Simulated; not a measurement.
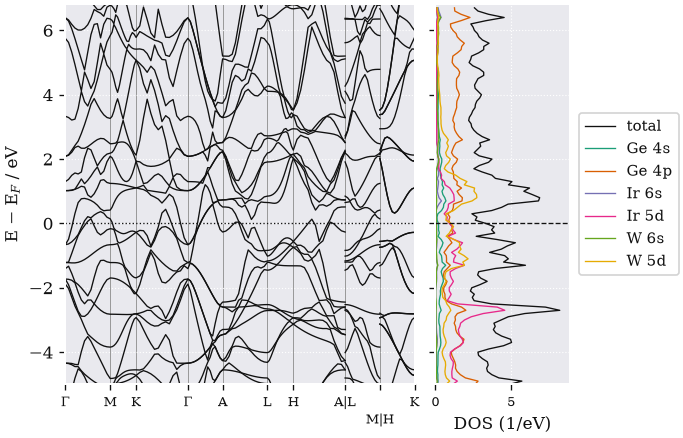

Write a caption that states what the plot shows.

Band structure and density of states of Ge₄IrW, space group P6/mmm, 6 atoms in the cell. Computed with an electronic-structure code: DFT PBE, scalar-relativistic, plane waves, PAW, no spin polarisation, 12×12×8 k mesh, Gaussian smearing of 0.1 eV. Energies are counted from the Fermi level. The partial curves are projected on Löwdin-orthogonalised atomic shells.

A metal: 3 bands cross the Fermi level along this path. Bands cross the Fermi level on Γ–M, M–K, K–Γ, Γ–A, A–L, H–A and L–M, and not on L–H and H–K. At H the nearest levels lie 0.56 eV below and 2.02 eV above the Fermi level. The density of states at the Fermi level is about 3.3 per eV and cell (mean within 0.25 eV), or 0.54 per atom.

The structure is an invented one, so it need not be a known or stable phase. Spin-orbit coupling is left out, which matters for Ir and W.

Time and hardware: the PBE single point behind this (6 atoms in its input) took 2.5 min of wall time on one thread of Intel Xeon at 2.7 GHz, with a peak memory of 0.87 GiB. The host was shared, so the time is rough. The program was a development build.
